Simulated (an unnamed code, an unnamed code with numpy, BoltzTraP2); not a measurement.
# What limits the mobility in LuF3

Estimate the carrier mobilities of LuF3 from masses, dielectric constants, phonons and deformation potentials. The cell was relaxed beforehand at this level; its volume lies 0.8 % under that of the starting entry.

Method: DFT LDA, scalar-relativistic, plane waves, PAW, in the unnamed code.

### 1. The structure

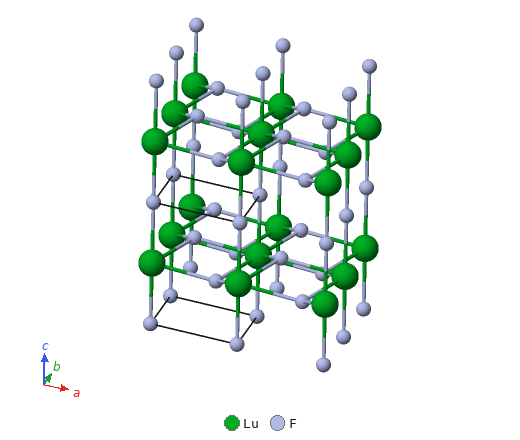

The cell as given, slightly off an axis (lutetium green, fluorine light blue). 2×2×2 cells are drawn. Some periodic images of atoms are drawn too.

### 2. Tight relaxation

The runs that follow take small differences, which need a base closer to rest than an ordinary relaxation gives.

Contents of input.yaml:

```yaml
crystal:
  lattice:
    - [3.7986809333, 0.0, 0.0]
    - [-1.8993404666, 3.2897541891, 0.0]
    - [0.0, 0.0, 4.210888372]
  atoms:
    - { symbol: Lu, position: [0.0, 0.0, 0.5] }
    - { symbol: F, position: [0.3333333333, 0.6666666667, 0.6124557621] }
    - { symbol: F, position: [0.6666666667, 0.3333333333, 0.3875442379] }
    - { symbol: F, position: [0.0, 0.0, 0.0] }
kpoints:
  mp_grid: { grid: [9, 9, 6] }
hamiltonian:
  xc: lda
scf:
  occupations: { method: fixed }
output:
  forces: true
  stress: true
  eigenvalues: true
relax:
  adjacent_minimum: "off"
  f_tol: 0.001
  max_steps: 60
  cell: { stress_tol: 0.01 }
```

The run is started by

```
$ dft run input.yaml --threads 2 --pin off --max-ram 5120MiB --backend cpu --events-out ev --progress --plain --runs-dir out
```

Numbers of over 12 decimals in the logs are rounded to 6 here.

The log of the run:

```text
Engine: dft, aarch64-unknown-linux-gnu
Pseudopotentials: kind: paw
Pseudopotential: Lu, paw, valence charge 25, recommended cutoff 420 eV (normal), Lu.paw
Pseudopotential: F, paw, valence charge 7, recommended cutoff 420 eV (normal), F.paw
Functional definition: SPW92
  exchange = slater_x
  correlation = pw_c
Crystal: 4 atoms, lattice volume = 52.622 Å³
Basis set: ecut = 420 eV, 1011 PW (Γ)
[...]
cell:  # Å, volume = 52.6223 Å³
    - [3.798681, -2.8867415530309388e-11, 0.0]
    - [-1.899340, 3.289754, 0.0]
    - [0.0, 0.0, 4.210888372]
  atoms:
    - { symbol: Lu, position: [0.0, 0.0, 0.500000] }
    - { symbol: F, position: [0.333333, 0.666667, 0.6124557621] }
    - { symbol: F, position: [0.666667, 0.333333, 0.3875442379] }
    - { symbol: F, position: [0.0, 0.0, 0.0] }
[key lines of the parts left out:]
SCF converged after 8 iterations
Free energy (F): -16882.065761 eV
Fermi energy:    6.031524 eV
P = ⅓ Tr σ = -0.0068 GPa (-0.068 kbar)
```

The job ended after 6.2 s (2 threads of Arm Neoverse V2, shared host; peak memory 0.37 GiB; 12 s of CPU time).

Little changed from the start: no atom moved by 0.005 Å and no cell edge by 0.1 %.

Numbers from this step:

```yaml
free_energy: -16882.0658 eV
pressure: -0.006815 GPa
energy_per_atom: -4220.5164 eV
volume_per_atom: 13.16 Å³
vbm_k: 0.3333, 0.3333, 0
cbm_k: 0, 0, 0
gap_on_the_ground_state_mesh: 6.445 eV
direct_gap_on_the_ground_state_mesh: 6.617 eV
```

### 3. Effective masses

The curvature is taken from levels at small steps around each extremum, in 13 directions and at two step lengths.

input.yaml, the sections that differ from step 2:

```yaml
scf:
  occupations: { method: gaussian, width: 0.01 }
  n_extra_bands: 10
output:
  eigenvalues: true
  eigenstates:
    kpoints:
      - [0.0, 0.0, 0.0]
      - [0.004836631, -0.002418315, 0.0]
      - [0.0, 0.004188645, 0.0]
      - [0.0, 0.0, 0.00536147]
      - [0.003420014, 0.001251812, 0.0]
      - [0.003420014, -0.004671827, 0.0]
      - [0.003420014, -0.001710007, 0.003791132]
      - [0.003420014, -0.001710007, -0.003791132]
      [... 204 more points cut here ...]
checkpoint:
  read: start.run
  write: ck
  compress: false
  write_wavefunctions: false
  write_every: 100000
# crystal, kpoints, hamiltonian: as in step 2
# relax: removed
```

The log of the run:

```text
[...]
Crystal: 4 atoms, lattice volume = 52.622 Å³
Basis set: ecut = 420 eV, 1011 PW (Γ)
Bands: 33, of which v1, the nominal top of the filled ones, is band 23 counted from 1 (22 counted from 0)
Symmetry: 12 space group operations
[...]
k-points: 62 of 486
[...]
--- Band table (eV; the first three rows and the last of 62) ---
  k-point 0: bands = [... 19 lower, 5.2483, 5.6474, 5.6474, 5.8591, 12.4763, 13.7251, 13.7251, 16.8464, ... 6 higher]
  k-point 1: bands = [... 19 lower, 5.2359, 5.5730, 5.5730, 5.6155, 12.8869, 13.9723, 13.9723, 17.1498, ... 6 higher]
  k-point 2: bands = [... 19 lower, 5.2106, 5.3438, 5.4603, 5.4603, 13.8943, 14.4738, 14.4738, 16.5477, ... 6 higher]
  k-point 61: bands = [... 19 lower, 5.1526, 5.2369, 5.2369, 5.7576, 14.3235, 14.3235, 15.6671, 15.6671, ... 6 higher]
[key lines of the parts left out:]
SCF converged after 2 iterations
Free energy (F): -16882.065761 eV
Fermi energy:    9.253921 eV
```

It took 7.4 s on 2 threads; peak memory 0.4 GiB; 14 s of CPU time.

Numbers from this step:

```yaml
gap: 6.445 eV
least_direct_gap_at_the_extrema: 6.617 eV
```

Principal masses from central differences at 0.008 and 0.03 1/Å; none where several bands meet, where no mass tensor could be fitted or where the gap at the point is too small for a parabola. Band extrema:

```tsv
band	point	k1	k2	k3	valleys in the zone	degeneracy	E - E_VBM (eV)	direct gap there (eV)	m1 (m_e)	m2 (m_e)	m3 (m_e)	DOS mass of one valley (m_e)	conductivity mass (m_e)	non-parabolicity (1/eV)
conduction	Γ	0	0	0	1	1	6.445	6.617	0.503	0.503	0.533	0.513	0.513	-
conduction	M	0	-0.5	0	3	1	7.208	7.311	0.869	2.03	2.35	1.61	1.45	-
valence	K	0.3333	0.3333	0	2	1	0	7.466	1.1	2.56	2.57	1.93	1.77	-
valence	M	0	-0.5	0	3	1	-0.1031	7.311	-	-	-	-	-	-
```

The refined gap is 6.445 eV, within a few meV of the value on the ground-state mesh. Spin–orbit coupling is left out, and with these heavy atoms it can move the edges and change the masses.

### 4. Deformation potentials

Levels of different cells share no zero. Differences between bands need none; single edges are taken against the potential at the nuclei and a deep semicore band.

This step: DFT LDA, scalar-relativistic, plane waves, PAW (unnamed code with numpy post-processing).

Numbers from this step:

* modulus for uniform scaling (Voigt): 104.4 GPa
* conduction volume potential: -0.455 eV, from the deepest semicore band
* valence volume potential: -0.131 eV, from the deepest semicore band
* longitudinal constants: 191.5, 191.5, 353.9 GPa, along x, y and z of the run's Cartesian frame, ions relaxed
* effective acoustic potentials: 2.32, 0.24 eV, electrons and holes, as the scattering model takes them: the volume part, with a shear part where a uniaxial potential or b and d were obtained; below cubic symmetry the r.m.s. over the strain directions that were run, each counted once
* bulk modulus: 100.1 GPa
* volume deformation potential of the gap: -0.325 eV, dE_gap/dlnV
* pressure coefficient of the gap: 8.2 meV/GPa

Central differences at +-0.005; hydro per unit volume strain; mean over a degenerate set; potential at the nuclei: smooth potential under a Gaussian of 0.2 Å, mean over atoms; neither reference gives absolute potentials. Deformation, by row:

```tsv
strain	band	point	kx (Å⁻¹)	ky (Å⁻¹)	kz (Å⁻¹)	dE/d(strain), from the electrostatic potential at the nuclei (eV)	the same from the deepest semicore band (eV)	lowest branch less the mean (eV)	highest branch less the mean (eV)
hydro	conduction	Γ	0	0	0	-3.932	-0.455	-	-
hydro	valence	K	-1.103	0	0	-3.607	-0.131	-	-
xx	conduction	Γ	0	0	0	-4.714	-1.988	-	-
xx	valence	K	-1.103	0	0	-2.765	-0.038	-	-
zz	conduction	Γ	0	0	0	-2.362	2.611	-	-
zz	valence	K	-1.103	0	0	-5.309	-0.335	-	-
```

One per cent more volume, by uniform scaling, moves the gap of 6.44 eV by -3 meV.

### 5. Linear response at Γ

The response to fields and displacements at Γ gives ε∞, the Born charges and the optical modes.

This step: DFT LDA, scalar-relativistic, plane waves, PAW (unnamed code).

input.yaml, the sections that differ from step 3:

```yaml
scf:
  occupations: { method: fixed }
output:
  eigenvalues: true
phonons:
  method: dfpt
  dielectric: true
  rigid_motions: translations
# crystal, kpoints, hamiltonian: as in step 3
# checkpoint: removed
```

The log of the run:

```text
[...]
Crystal: 4 atoms, lattice volume = 52.622 Å³
Basis set: ecut = 420 eV, 1011 PW (Γ), exchange–correlation on 54×54×60 points (8 copies of the dense FFT grid, shifted against one another)
Bands: 28, of which v1, the nominal top of the filled ones, is band 23 counted from 1 (22 counted from 0)
[... 1 set-up line as in the run before ...]
k-points: 140 of 486 (irreducible under 2 space group operations, time reversal used)
[...]
optical modes at Γ + LO–TO along q̂ = [1.0000, 0.0000, 0.0000]:
      ω (cm⁻¹)  modes    IR ((D/Å)²/amu)
[...]
optical modes at Γ + LO–TO along q̂ = [0.0000, 1.0000, 0.0000]:
      ω (cm⁻¹)  modes    IR ((D/Å)²/amu)
[...]
optical modes at Γ + LO–TO along q̂ = [0.0000, 0.0000, 1.0000]:
      ω (cm⁻¹)  modes    IR ((D/Å)²/amu)
[...]
265.00      2            11.3184
        272.63      1             0.6579
        461.27      2             0.0000
        592.81      1            10.1096
[key lines of the parts left out:]
SCF converged after 12 iterations
Free energy (F): -16882.065761 eV
Fermi energy:    6.031525 eV
```

It took 1.8 min on 2 threads; peak memory 0.97 GiB.

Numbers from this step:

```
point group : -3m
```

ε∞:

```
2.52 0.00 0.00
0.00 2.52 0.00
0.00 0.00 2.53
```

ε₀ (ions relaxed, fixed cell):

```
12.30  0.00  0.00
 0.00 12.30  0.00
 0.00  0.00  6.37
```

Born charge (rows field, columns displacement) (e), principal values of the symmetric part by kind of site:

```tsv
atom	atoms with these values	low	middle	high	mean
Lu1	1	3.81	3.81	3.86	3.83
F2	2	-1.56	-1.56	-0.67	-1.26
F4	1	-2.52	-0.69	-0.69	-1.30
```

In full for F2:

```
-1.56  0.00  0.00
 0.00 -1.56  0.00
 0.00  0.00 -0.67
```

Transverse modes. Infrared lines, with heights relative to the strongest:

```tsv
position (cm⁻¹)	label	IR intensity ((D/A)^2/amu), degenerate modes summed, relative
130	Eu	48
227	A2u	25
233	A1g	0.0
265	Eu	100
449	A2u	70
461	Eg	0.0
```

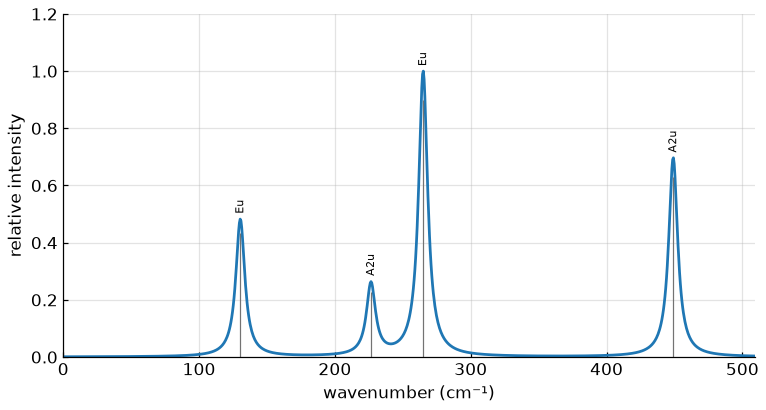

The infrared spectrum, broadened with Lorentzians of width 8 cm⁻¹; bars mark the lines.

No LO-TO term; unit eigenvectors of the mass-weighted matrix. Modes at Γ, with each element's share of the kinetic energy:

```tsv
mode	frequency (cm⁻¹)	symmetry	Lu %	F %
1	0.0	-	75	25
2	0.0	-	75	25
3	0.0	-	75	25
4	130.4	Eu	15	85
5	130.4	Eu	15	85
6	226.6	A2u	19	81
7	233.1	A1g	0	100
8	265.0	Eu	10	90
9	265.0	Eu	10	90
10	449.1	A2u	6	94
11	461.3	Eg	0	100
12	461.3	Eg	0	100
```

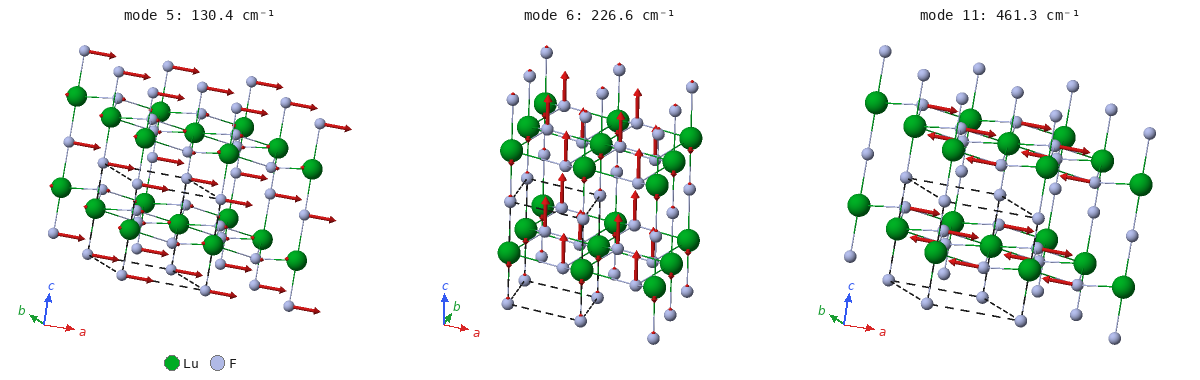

Displacement patterns of modes 5, 6 and 11 at Γ; arrows are exaggerated. 2×2×2 cells are drawn. Some periodic images of atoms are drawn too.

The ions raise the dielectric constant from 2.52 to 10.3, as means over the axes. At Γ itself the modes leave out the LO-TO term; with it the longitudinal polar modes lie above their transverse partners.

### 6. Polaron and mobility models

The masses and dielectric data now enter closed formulas: Feynman's polaron for polar coupling.

This step: DFT LDA, scalar-relativistic, plane waves, PAW (unnamed code with numpy post-processing).

Numbers from this step:

```
electron hydrogenic level : 65.5 meV, effective-mass donor or acceptor, conductivity mass and static constant
electron bohr radius      : 10.6 Å
```

Isotropic Froehlich model, one effective LO mode; binding, v, w, mass and radius near 0 K, while the mobility takes v and w at 300 K. Polarons, by row:

```tsv
carrier	Froehlich alpha	alpha hw (meV)	Feynman binding energy (meV)	v	w	model mass v²/w² (band masses)	radius (Å)	Hellwarth mobility at 300 K (cm²/Vs)
electron	3.34	187	198	3.46	2.44	2.01	15.1	11.3
hole	6.48	364	417	5.2	1.69	9.49	4.76	0.684
```

Polar modes alone. Electron mobility, Hellwarth polaron against temperature:

```tsv
temperature (K)	electron mobility, Hellwarth polaron (cm²/Vs)
100	385
150	61.5
200	25.7
300	11.3
400	7.79
500	6.32
700	5.03
```

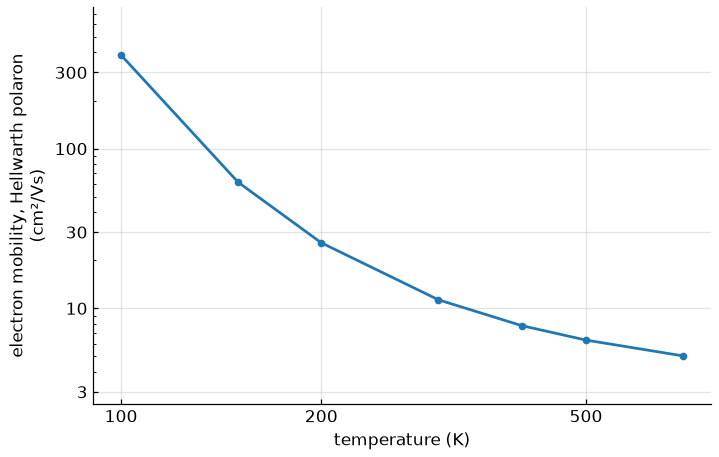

Electron mobility, Hellwarth polaron, plotted against temperature.

Polar modes alone. Table of hole mobility, Hellwarth polaron by temperature:

```tsv
temperature (K)	hole mobility, Hellwarth polaron (cm²/Vs)
100	30.3
150	4.71
200	1.8
300	0.684
400	0.45
500	0.373
700	0.329
```

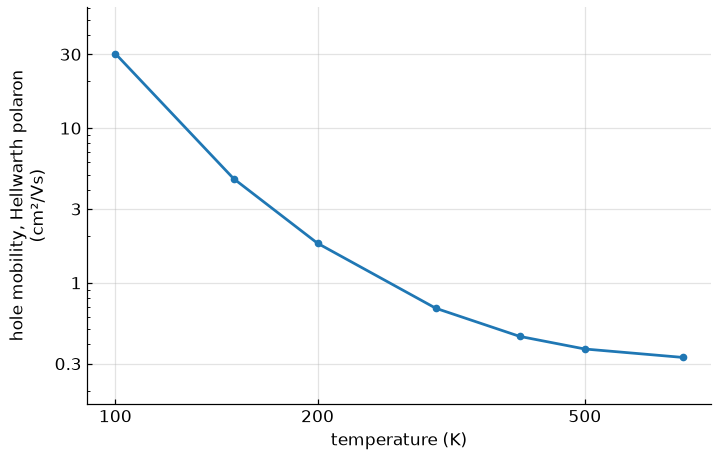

Hole mobility, Hellwarth polaron against temperature.

Formulas: α = (e²/4πε₀ħ)(1/ε∞ − 1/ε₀)√(m/2ħω) with the density-of-states mass of one valley; Feynman's variational v and w at temperature (Ōsaka), with Hellwarth's mobility on the conductivity mass; acoustic rate ∝ D² kT g(E)/C; Brooks–Herring impurities; elastic rates added at each energy, and the polar term solved with its in-scattering on Rode's ladder of energies E ± ħω; hydrogenic level 13.6 eV · m/ε₀² on the conductivity mass.

The models took:

| Quantity | Value |
| --- | --- |
| masses from | DFT LDA, scalar-relativistic, plane waves, PAW  |
| coupling from | DFT LDA, scalar-relativistic, plane waves, PAW  |
| ε∞ | 2.523  |
| ε static | 10.32  |
| LO energy | 56.15 meV, effective (Hellwarth-Biaggio B) |
| longitudinal modulus | 245.6 GPa |
| potential reference | deepest semicore band  |
| electron DOS mass | 0.513 m_e, one valley and band |
| electron conductivity mass | 0.513 m_e |
| electron valleys or bands | 1  |
| hole DOS mass | 1.93 m_e, one valley and band |
| hole conductivity mass | 1.77 m_e |
| hole valleys or bands | 2  |

### 7. Outcome

```yaml
electron_polaron: α = 3.34, binding 198 meV, Hellwarth mobility (polar modes) 11.3 cm²/Vs at 300 K
hole_polaron: α = 6.48, binding 417 meV, Hellwarth mobility (polar modes) 0.684 cm²/Vs at 300 K
electron_hydrogenic_level: 65.5 meV, effective-mass donor or acceptor, conductivity mass and static constant
electron_bohr_radius: 10.6 Å
```

The electron couples with intermediate strength, and forms a large polaron of raised mass. The hole couples strongly (α over 6): the continuum model fails near the lattice spacing, and a small polaron is likely. No relaxation-time mobility is given for the electron: its polar coupling is too strong for a scattering picture. No relaxation-time mobility is given for the hole: its polar coupling is too strong for a scattering picture. The continuum model cannot tell whether a carrier traps itself on a few atoms, as holes do in many halides and oxides. The pressure coefficient in the table follows from the strain along each axis, since pressure strains this cell unevenly. These are closed-form models on parabolic, isotropic bands, good for trends. They leave out intervalley, optical deformation and piezoelectric scattering, so where polar coupling is weak the mobilities can be several times too high, for holes up to ten times. Semilocal functionals usually give gaps that are too small, and light masses that are too light along with them. Spin–orbit coupling is left out, which can shift and split bands of the heavier elements. Heavy hole masses rest on level differences of a few meV, which the changing plane-wave count disturbs at this cutoff; they can be off by a quarter. Below cubic symmetry pressure strains the axes unequally, so the pressure coefficient is built from the potentials along the axes and differs from −a/B.

[Launcher and loader lines and one remark on files are left out of these logs.]

[Logs are printed without paths, hosts, clocks, repeated set-up lines and the standing remarks that a program may print on its own settings, such as how far it seeks lower states.]

[Hosts, paths, dates, database ids (printed as entryN), source tags and the programs' standing remarks are cut or masked in the printed files.]
